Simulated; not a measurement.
## La3InP (model structure): what the settings do to the optical spectrum

How far do the settings move the optical read-outs of La3InP (model structure)? The cell was made here by substitution or stacking, whether or not such a phase is known. It was built so: All N replaced by P and Sc replaced by La in the Pm-3m structure of Sc3InN.

Method: DFT, PBE, plane-wave PAW, default files, scalar-relativistic, independent-particle optical response without local fields.

### Step 1. The starting structure

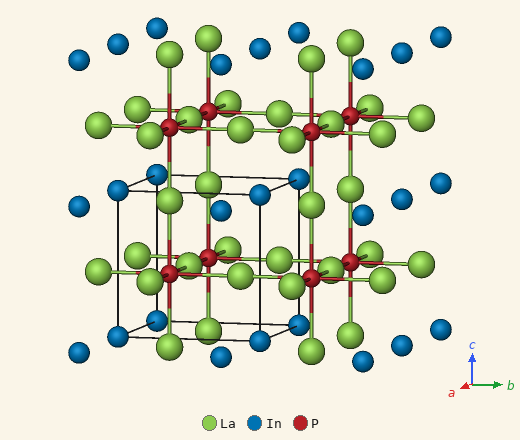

Start, viewed slightly off an axis; lanthanum green, indium blue, phosphorus red. 2×2×2 cells are drawn. Some periodic images of atoms are drawn too.

### Step 2. Relaxation

Spectra hang on bond lengths, so the cell is first brought to its minimum.

This step: DFT, PBE, plane-wave PAW, default files, scalar-relativistic, relaxation.

File input.yaml:

```yaml
crystal:
  lattice:
    - [5.26216523, 0.0, 0.0]
    - [0.0, 5.26216523, 0.0]
    - [0.0, 0.0, 5.26216523]
  atoms:
    - { symbol: La, position: [0.5, 0.0, 0.5] }
    - { symbol: La, position: [0.0, 0.5, 0.5] }
    - { symbol: La, position: [0.5, 0.5, 0.0] }
    - { symbol: In, position: [0.0, 0.0, 0.0] }
    - { symbol: P, position: [0.5, 0.5, 0.5] }
kpoints:
  mp_grid: { grid: [4, 4, 4] }
scf:
  occupations: { method: fermi_dirac, width: 0.05 }
hamiltonian:
  xc: pbe
  pseudopotentials: { kind: paw }
output:
  forces: true
  stress: true
relax:
  f_tol: 0.02
  max_steps: 50
  cell: {}
```

Run with:

```sh
$ dft run input.yaml --threads 2 --pin off --max-ram 5120MiB --backend cpu --events-out ev --progress --plain --runs-dir out
```

Numbers of over 12 decimals in the logs are rounded to 6 here.

What it wrote:

```text
Engine: dft, aarch64-unknown-linux-gnu
Pseudopotentials: kind: paw
Pseudopotential: La, paw, valence charge 11, recommended cutoff 420 eV (normal), La.paw
Pseudopotential: In, paw, valence charge 13, recommended cutoff 420 eV (normal), In.paw
Pseudopotential: P, paw, valence charge 5, recommended cutoff 420 eV (normal), P.paw
Functional definition: PBE
  parameter kappa = 0.804
[...]
F+E_penalty+E_count = -25107.37729602 eV   max|allowed force component| = 4.418e-30 eV/Å   (the final SCF, on the basis selected at the relaxed cell)
  cell:  # Å, volume = 175.8408 Å³
    - [5.602388, 0, 0]
    - [0, 5.602388, 0.0]
    - [0, 0, 5.602388]
  atoms:
    - { symbol: La, position: [0.5, 0, 0.5] }
    - { symbol: La, position: [0, 0.5, 0.5] }
    - { symbol: La, position: [0.5, 0.5, 0] }
    - { symbol: In, position: [0, 0, 0] }
    - { symbol: P, position: [0.5, 0.5, 0.5] }
[key lines of the parts left out:]
SCF converged after 6 iterations
Free energy (F): -25107.377296 eV
Fermi energy:    8.832254 eV
P = ⅓ Tr σ = 0.0144 GPa (0.144 kbar)
```

The job ended after 9.2 s (2 threads of Arm Neoverse V2, shared host; peak memory 0.47 GiB).

Step by step:

```csv
step,energy less that of the first step (eV),largest force component (eV/Å),pressure (GPa),volume (Å³)
1,0.0000,0.0000,12.77,145.71
2,-0.9807,0.0000,2.34,168.08
3,-1.0317,0.0000,0.46,174.07
4,-1.0339,0.0000,-0.04,175.84
5*,-1.0389,0.0000,0.01,175.84
```

Relaxation steps marked * repeat the geometry before them on a plane-wave basis chosen anew for their cell, so energy and pressure can jump there.

The run keeps the 48 symmetry operations that it works with, so distortions that break them were not tested.

```
conventional cell, symmetrised  before  after   change
                         a (Å)   5.262  5.602   +6.5 %
                         b (Å)   5.262  5.602   +6.5 %
                         c (Å)   5.262  5.602   +6.5 %
              volume (Å³/atom)   29.14  35.17  +20.7 %
```

Final coordinates:

```xyz
5
Lattice="5.6024 0.0000 0.0000 0.0000 5.6024 0.0000 0.0000 0.0000 5.6024" Properties=species:S:1:pos:R:3 pbc="T T T"
La    2.8012    0.0000    2.8012
La    0.0000    2.8012    2.8012
La    2.8012    2.8012    0.0000
In    0.0000    0.0000    0.0000
P     2.8012    2.8012    2.8012
```

The relaxation ends with a pressure of 0.01 GPa.

### Step 3. Spectrum

With the density converged, the vertical transitions are summed over the zone.

This step: DFT, PBE, plane-wave PAW, default files, scalar-relativistic, independent-particle optical response without local fields.

File input.yaml:

```yaml
crystal:
  lattice:
    - [5.6023883336, 0.0, 0.0]
    - [0.0, 5.6023883336, 0.0]
    - [0.0, 0.0, 5.6023883336]
  atoms:
    - { symbol: La, position: [0.5, 0.0, 0.5] }
    - { symbol: La, position: [0.0, 0.5, 0.5] }
    - { symbol: La, position: [0.5, 0.5, 0.0] }
    - { symbol: In, position: [0.0, 0.0, 0.0] }
    - { symbol: P, position: [0.5, 0.5, 0.5] }
kpoints:
  mp_grid: { grid: [5, 5, 5] }
scf:
  occupations: { method: fermi_dirac, width: 0.1 }
hamiltonian:
  xc: pbe
  pseudopotentials: { kind: paw }
output:
  optics:
    e_range: [0, 40]
    de: 0.05
    sigma: 0.2
    drude_damping: 0.2
    nscf_kmesh: { grid: [6, 6, 6] }
    bands: auto
```

What it wrote:

```text
[...]
Crystal: 5 atoms, lattice volume = 175.841 Å³
Basis set: ecut = 420 eV, 3407 PW (Γ)
Bands: 31, of which v1, the nominal top of the filled ones, is band 26 counted from 1 (25 counted from 0)
[...]
k-points: 10 of 125
[...]
SCF 1 converged in 10 iterations: F = -25107.449236 eV  dr2 = 4.67e-12
[...]
SCF converged after 10 iterations
Free energy (F): -25107.449236 eV
[...]
Fermi energy:    8.778193 eV
[...]
(head of the table of spectra)
# intraband_term = drude
# n_periodic_directions = 3
# eps1_interband_at_0(xx yy zz xy xz yz) = 55.913681 55.913681 55.913681 0.000000 0.000000 -0.000000
# eps1_interband_at_0_completed(xx yy zz) = 55.939737 55.939737 55.939737
# k_sum = mesh_cells
# eps2_relative_error = 0.0014
# drude_weight_relative_error = 0.0023
# eps1_interband_at_0_relative_error = 0.0060
# f_sum_interband_n_eff(xx yy zz) = 44.506598 44.506598 44.506598
# f_sum_interband_n_eff_momentum_only(xx yy zz) = 40.416599 40.416599 40.416599
# fermi_ev = 8.802048
# fermi_mp_grid = 6 6 6
# fermi_mp_shift = 0 0 0
# occupation_method = fermi_dirac
# smearing_width_ev = 1e-1
# drude_damping_ev = 2e-1
# drude_plasma_energy_squared_ev2(xx yy zz xy xz yz) = 7.246237 7.246237 7.246237 0.000000 0.000000 0.000000
# drude_plasma_energy_ev(xx yy zz) = 2.691884 2.691884 2.691884
# f_sum_intraband_n_eff(xx yy zz) = 0.924097 0.924097 0.924097
# f_sum_n_eff(xx yy zz) = 45.430695 45.430695 45.430695 of n_electrons = 51.000000
```

It took 2.3 min on 2 threads; peak memory 2 GiB.

This step gave:

| Quantity | Value |
| --- | --- |
| main peak of the optical conductivity above 1 eV, first axis | 19.52 eV |
| centre of weight of the strongest loss peak in the window | 24.45 eV |
| Drude plasma energy, first axis | 2.692 eV |
| bands summed | 137 |
| spectra valid up to | 29.13 eV |
| program's estimate of the k-sum error in Im epsilon | 0.14 % |
| electrons in the f-sum | 45.43 |

The Im ε, any direction has structure finer than the step of the table below, so its rows give means over 1 eV, whole bins alone (the curve runs from 0.3 to 27.1 eV). Peaks (eV: height): 1.1: 36.1.

Table of Im ε, any direction by photon energy; means over each step:

```
photon energy (eV)  Im ε, any direction
                 1                 30.8
                 2                 13.8
                 3                 11.0
                 4                 7.45
                 5                 4.70
                 6                 2.66
                 7                 2.87
                 8                 1.77
                 9                 1.17
                10                0.908
                11                0.541
                12                0.538
                13                0.350
                14                0.371
                15                0.369
                16                0.272
                17                 1.40
                18                 1.73
                19                 2.11
                20                 1.35
                21                 1.22
                22                 1.13
                23                0.587
                24                0.464
                25                0.389
                26                0.297
```

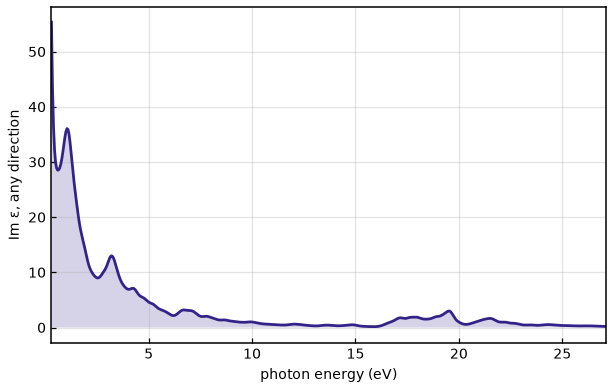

Im ε, any direction against photon energy.

### Step 4. Bands of the ground state alone

Transitions reach only as high as the empty bands summed, and the bands left out also lower the static response.

Edit input.yaml of step 3 so:

```diff
@@ -15,2 +15,3 @@
   occupations: { method: fermi_dirac, width: 0.1 }
+  n_extra_bands: 9
 hamiltonian:
@@ -25,2 +26,2 @@
     nscf_kmesh: { grid: [6, 6, 6] }
-    bands: auto
+    bands: scf
```

What it wrote:

```text
[...]
Crystal: 5 atoms, lattice volume = 175.841 Å³
Basis set: ecut = 420 eV, 3407 PW (Γ)
Bands: 35, of which v1, the nominal top of the filled ones, is band 26 counted from 1 (25 counted from 0)
[...]
k-points: 10 of 125
[...]
SCF 1 converged in 10 iterations: F = -25107.449236 eV  dr2 = 3.72e-12
[...]
SCF converged after 10 iterations
Free energy (F): -25107.449236 eV
[...]
Fermi energy:    8.778193 eV
[...]
(head of the table of spectra)
# intraband_term = drude
# n_periodic_directions = 3
[...]
# k_sum = mesh_cells
# eps2_relative_error = 0.0041
# drude_weight_relative_error = 0.0261
# eps1_interband_at_0_relative_error = 0.0385
# f_sum_interband_n_eff(xx yy zz) = 10.049142 10.049142 10.049142
# f_sum_interband_n_eff_momentum_only(xx yy zz) = 14.611752 14.611752 14.611752
# fermi_ev = 8.803700
# fermi_mp_grid = 6 6 6
# fermi_mp_shift = 0 0 0
# occupation_method = fermi_dirac
# smearing_width_ev = 1e-1
# drude_damping_ev = 2e-1
[...]
# drude_plasma_energy_ev(xx yy zz) = 2.696426 2.696426 2.696426
# f_sum_intraband_n_eff(xx yy zz) = 0.927218 0.927218 0.927218
# f_sum_n_eff(xx yy zz) = 10.976360 10.976360 10.976360 of n_electrons = 51.000000
# n_bands = 35
```

Run time: 2.2 min. Hardware: 2 threads; peak memory 0.82 GiB.

### Step 5. Spin-orbit coupling

Spin-orbit coupling splits p, d and f bands, most on heavy atoms, and doubles the states to solve for.

This step: DFT, PBE, plane-wave PAW, default files, with spin-orbit coupling, independent-particle optical response without local fields.

input.yaml, the sections that differ from step 4:

```yaml
scf:
  occupations: { method: fermi_dirac, width: 0.1 }
hamiltonian:
  xc: pbe
  pseudopotentials: { kind: paw_fr }
magnetization:
  noncollinear: true
  spin_orbit: true
output:
  optics:
    e_range: [0, 15]
    de: 0.05
    sigma: 0.2
    drude_damping: 0.2
    nscf_kmesh: { grid: [6, 6, 6] }
    bands: { spectra_wanted_up_to: 15 }
# crystal, kpoints: as in step 4
```

What it wrote:

```text
Engine: dft, aarch64-unknown-linux-gnu
Pseudopotentials: kind: paw_fr
Pseudopotential: La, paw_fr, valence charge 11, recommended cutoff 420 eV (normal), La.paw#standard-fr
Pseudopotential: In, paw_fr, valence charge 13, recommended cutoff 420 eV (normal), In.paw#standard-fr
Pseudopotential: P, paw_fr, valence charge 5, recommended cutoff 420 eV (normal), P.paw#standard-fr
Functional definition: PBE
  parameter kappa = 0.804
  parameter beta = 0.066725
  exchange = pbe_x(kappa = kappa, mu = beta*pi^2/3)
  correlation = pbe_c(beta = beta)
non-collinear run that drives no moment, with spin-orbit: no starting moment large enough to seed its density (crystal.atoms[].spin), no starting occupations that ask for one, no magnetisation constraint and no magnetic field, so the semilocal B_xc is pinned to zero
Crystal: 5 atoms, lattice volume = 175.841 Å³
Basis set: ecut = 420 eV, 3407 PW (Γ)
Bands: 62, of which v1, the nominal top of the filled ones, is band 51 counted from 1 (50 counted from 0)
Symmetry: 48 space group operations + 48 with time reversal
Magnetic group: BNS 221.93 (UNI 1595), of the structure as read, at distance tolerance 5.6e-5 Å
k-points: 10 of 125
Projection manifold: j_resolved (fully-relativistic pseudo-atomic orbitals)
Non-local potential: La, projectors of the file, l = 0: 3, l = 1: 4, l = 2: 4, l = 3: 6
Non-local potential: In, projectors of the file, l = 0: 2, l = 1: 4, l = 2: 4, l = 3: 4
Non-local potential: P, projectors of the file, l = 0: 2, l = 1: 4, l = 2: 4
PAW form: soft (Blöchl's): semilocal exchange-correlation on the pseudo side does not see the compensation charge
PAW one-centre angular grid: La, 590 points (default); XC on 64 Gauss nodes
PAW one-centre angular grid: In, 590 points (default); XC on 64 Gauss nodes
PAW one-centre angular grid: P, 110 points (default); XC on 64 Gauss nodes
Initial density: superposition of atomic densities (chi_scale 0.1, normalization cell, long waves kept (reshape's long-wave potential 0.00 eV rms))
Initial wavefunctions: pseudopotential atomic-orbital guess
Functional: x = pbe(κ = 0.804, μ = 0.219515), c = pbe(β = 0.066725)
SCF iter   1: F=—  HF=-25127.472989 eV  |F-HF|=—  |Δ(HF+E_count)|=         —  Δρ=3.29e-2  dr2=9.03e0  dr2_m=0.00e0 (ungated)  ethr=3.10e-3  |M|=0.00e0 ∫|m|=0.00e0 μB  |m|>n=0.0e0 m-floor=0.0e0 τ_xc=0.0e0  β_m=0.30  ⟨swp⟩=5.7  Hψ=1921  notcnv=0
preconditioner: auto → Kerker (q_TF=auto, 2.220 Å⁻¹)  [metal: Δε(μ)=0.065 eV  Ē_g=9.891 eV  σ=0.100 eV  W_gap=0.16  n_scr=26 (ndim 8)  ℏωp=17.5 eV  f_vac=0.000  D(μ)=5.02/eV (n_scr^D=32)]
spin=Noncollinear: Kerker preconditioning applied to the charge; magnetization (m_x, m_y, m_z) channels mix plain (no charge-response kernel on spin).
SCF iter   2: F=—  HF=-25126.395646 eV  |F-HF|=—  |Δ(HF+E_count)|=    1.08e0  Δρ=2.36e-2  dr2=4.83e0  dr2_m=0.00e0 (ungated)  ethr=3.10e-3  |M|=0.00e0 ∫|m|=0.00e0 μB  |m|>n=0.0e0 m-floor=0.0e0 τ_xc=0.0e0  β_m=0.65  ⟨swp⟩=3.0  Hψ=559  notcnv=0
SCF iter   3: F=—  HF=-25125.322611 eV  |F-HF|=—  |Δ(HF+E_count)|=    1.07e0  Δρ=4.36e-3  dr2=4.39e-2  dr2_m=0.00e0 (ungated)  ethr=3.10e-3  |M|=0.00e0 ∫|m|=0.00e0 μB  |m|>n=0.0e0 m-floor=0.0e0 τ_xc=0.0e0  β_m=0.70  ⟨swp⟩=5.1  Hψ=580  notcnv=0
SCF iter   4: F=—  HF=-25125.322010 eV  |F-HF|=—  |Δ(HF+E_count)|=   6.01e-4  Δρ=1.90e-3  dr2=8.95e-3  dr2_m=0.00e0 (ungated)  ethr=8.61e-5  |M|=0.00e0 ∫|m|=0.00e0 μB  |m|>n=0.0e0 m-floor=0.0e0 τ_xc=0.0e0  β_m=0.85  ⟨swp⟩=3.6  Hψ=528  notcnv=0  defer=2
SCF iter   5: F=—  HF=-25125.322464 eV  |F-HF|=—  |Δ(HF+E_count)|=   4.54e-4  Δρ=4.62e-4  dr2=6.10e-4  dr2_m=0.00e0 (ungated)  ethr=1.76e-5  |M|=0.00e0 ∫|m|=0.00e0 μB  |m|>n=0.0e0 m-floor=0.0e0 τ_xc=0.0e0  β_m=0.93  ⟨swp⟩=2.2  Hψ=409  notcnv=0
SCF iter   6: F=—  HF=-25125.322555 eV  |F-HF|=—  |Δ(HF+E_count)|=   9.14e-5  Δρ=9.21e-5  dr2=3.14e-5  dr2_m=0.00e0 (ungated)  ethr=1.20e-6  |M|=0.00e0 ∫|m|=0.00e0 μB  |m|>n=0.0e0 m-floor=0.0e0 τ_xc=0.0e0  β_m=0.96  ⟨swp⟩=2.0  Hψ=407  notcnv=0
SCF iter   7: F=—  HF=-25125.322554 eV  |F-HF|=—  |Δ(HF+E_count)|=   1.09e-6  Δρ=3.15e-5  dr2=3.06e-6  dr2_m=0.00e0 (ungated)  ethr=6.15e-8  |M|=0.00e0 ∫|m|=0.00e0 μB  |m|>n=0.0e0 m-floor=0.0e0 τ_xc=0.0e0  β_m=0.98  ⟨swp⟩=3.2  Hψ=609  notcnv=0
SCF iter   8: F=—  HF=-25125.322489 eV  |F-HF|=—  |Δ(HF+E_count)|=   6.52e-5  Δρ=1.03e-5  dr2=3.21e-7  dr2_m=0.00e0 (ungated)  ethr=6.01e-9  |M|=0.00e0 ∫|m|=0.00e0 μB  |m|>n=0.0e0 m-floor=0.0e0 τ_xc=0.0e0  β_m=0.98  ⟨swp⟩=2.1  Hψ=415  notcnv=0
SCF iter   9: F=—  HF=-25125.322489 eV  |F-HF|=—  |Δ(HF+E_count)|=   1.37e-8  Δρ=2.33e-6  dr2=9.12e-9  dr2_m=0.00e0 (ungated)  ethr=6.30e-10  |M|=0.00e0 ∫|m|=0.00e0 μB  |m|>n=0.0e0 m-floor=0.0e0 τ_xc=0.0e0  β_m=0.99  ⟨swp⟩=2.3  Hψ=498  notcnv=0
SCF iter  10: F=—  HF=-25125.322489 eV  |F-HF|=—  |Δ(HF+E_count)|=   6.07e-9  Δρ=7.32e-7  dr2=1.16e-9  dr2_m=0.00e0 (ungated)  ethr=1.79e-11  |M|=0.00e0 ∫|m|=0.00e0 μB  |m|>n=0.0e0 m-floor=0.0e0 τ_xc=0.0e0  β_m=0.97  ⟨swp⟩=3.6  Hψ=634  notcnv=0
SCF iter  11: F=—  HF=-25125.322489 eV  |F-HF|=—  |Δ(HF+E_count)|=  3.64e-12  Δρ=1.32e-7  dr2=4.26e-11  dr2_m=0.00e0 (ungated)  ethr=2.27e-12  |M|=0.00e0 ∫|m|=0.00e0 μB  |m|>n=0.0e0 m-floor=0.0e0 τ_xc=0.0e0  β_m=0.98  ⟨swp⟩=2.8  Hψ=646  notcnv=0
SCF iter  12: F=-25125.322489 eV  HF=-25125.322489 eV  |F-HF|=3.64e-12  |Δ(HF+E_count)|=  6.55e-11  Δρ=3.18e-8  dr2=1.41e-12  dr2_m=0.00e0 (ungated)  ethr=1.00e-12  |M|=0.00e0 ∫|m|=0.00e0 μB  |m|>n=0.0e0 m-floor=0.0e0 τ_xc=0.0e0  ⟨swp⟩=15.0  Hψ=1415  notcnv=0
SCF 1 converged in 12 iterations: F = -25125.322489 eV  dr2 = 1.41e-12
[...]
NSCF: frozen V_eff on 20 k-points
```

The job ended after 25 min (2 threads; peak memory 3.3 GiB).

In the SCF lines HF is the Harris–Foulkes energy and dr2 the Hartree energy of the density residual, in eV; the loop may stop once dr2 is under the threshold and the program's other checks hold. Hψ counts applications of the Hamiltonian.

The run was cut off at the time limit after its SCF cycle had converged; no result of it is taken.

### Step 6. Denser mesh, 8×8×8

The spectrum is a sum over the zone, so the mesh is the first thing to converge.

This step: DFT, PBE, plane-wave PAW, default files, scalar-relativistic, independent-particle optical response without local fields.

input.yaml, the sections that differ from step 5:

```yaml
hamiltonian:
  xc: pbe
  pseudopotentials: { kind: paw }
output:
  optics:
    e_range: [0, 40]
    de: 0.05
    sigma: 0.2
    drude_damping: 0.2
    nscf_kmesh: { grid: [8, 8, 8] }
    bands: auto
# crystal, kpoints, scf: as in step 5
# magnetization: removed
```

What it wrote:

```text
[...]
Crystal: 5 atoms, lattice volume = 175.841 Å³
Basis set: ecut = 420 eV, 3407 PW (Γ)
Bands: 31, of which v1, the nominal top of the filled ones, is band 26 counted from 1 (25 counted from 0)
[...]
k-points: 10 of 125
[...]
SCF 1 converged in 10 iterations: F = -25107.449236 eV  dr2 = 4.67e-12
[...]
SCF converged after 10 iterations
Free energy (F): -25107.449236 eV
[...]
Fermi energy:    8.778193 eV
[...]
(head of the table of spectra)
# intraband_term = drude
# n_periodic_directions = 3
[...]
# eps1_interband_at_0_completed(xx yy zz) = 55.972884 55.972884 55.972884
# k_sum = mesh_cells
# eps2_relative_error = 0.0067
# drude_weight_relative_error = 0.0033
# eps1_interband_at_0_relative_error = 0.0062
# f_sum_interband_n_eff(xx yy zz) = 44.504958 44.504958 44.504958
# f_sum_interband_n_eff_momentum_only(xx yy zz) = 40.421087 40.421087 40.421087
# fermi_ev = 8.802041
# fermi_mp_grid = 8 8 8
# fermi_mp_shift = 0 0 0
# occupation_method = fermi_dirac
# smearing_width_ev = 1e-1
# drude_damping_ev = 2e-1
[...]
# drude_plasma_energy_ev(xx yy zz) = 2.693251 2.693251 2.693251
# f_sum_intraband_n_eff(xx yy zz) = 0.925036 0.925036 0.925036
# f_sum_n_eff(xx yy zz) = 45.429994 45.429994 45.429994 of n_electrons = 51.000000
```

Run time: 3.5 min. Hardware: 2 threads; peak memory 2.3 GiB; 7 min of CPU time.

Numbers from this step:

```
centre of weight of the strongest loss peak in the window : 24.44 eV
Drude plasma energy, first axis                           : 2.693 eV
spectra valid up to                                       : 29.18 eV
program's estimate of the k-sum error in Im epsilon       : 0.67 %
```

The Im ε has structure finer than the step of the table below, so its rows give means over 2 eV, whole bins alone (the curve runs from 0.3 to 27.1 eV). Peaks (eV: height): base run 1.1: 36.1; denser mesh, 8×8×8 1.1: 36.0.

The runs together. Table of Im ε by photon energy; means over each step:

```
photon energy (eV)  base run  denser mesh, 8×8×8
                 2      17.1                17.1
                 4      8.08                8.08
                 6      3.13                3.13
                 8      1.87                1.87
                10     0.865               0.865
                12     0.480               0.481
                14     0.383               0.383
                16     0.480               0.480
                18      1.73                1.73
                20      1.52                1.52
                22      1.11                1.11
                24     0.457               0.457
                26     0.296               0.296
```

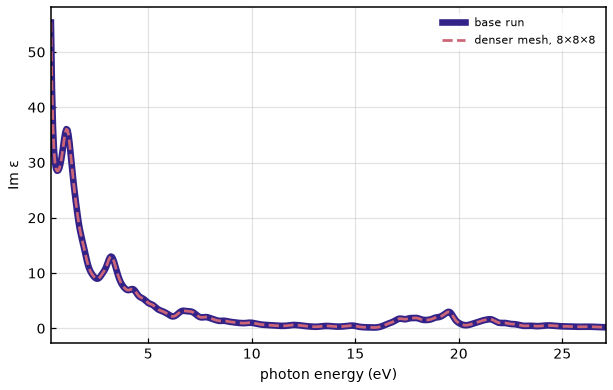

Im ε against photon energy.

The conductivity's main peak above 1 eV stays at 19.5 eV, the Drude plasma energy along the first axis stays at 2.69 eV and the centre of weight of the strongest loss peak stays at 24.4 eV, at 1.5 times the base run's time.

[end of part 1 of 2]

[Logs are printed without paths, hosts, clocks, repeated set-up lines and the standing remarks that a program may print on its own settings, such as how far it seeks lower states.]

[Hosts, paths, dates, database ids (printed as entryN), source tags and the programs' standing remarks are cut or masked in the printed files.]
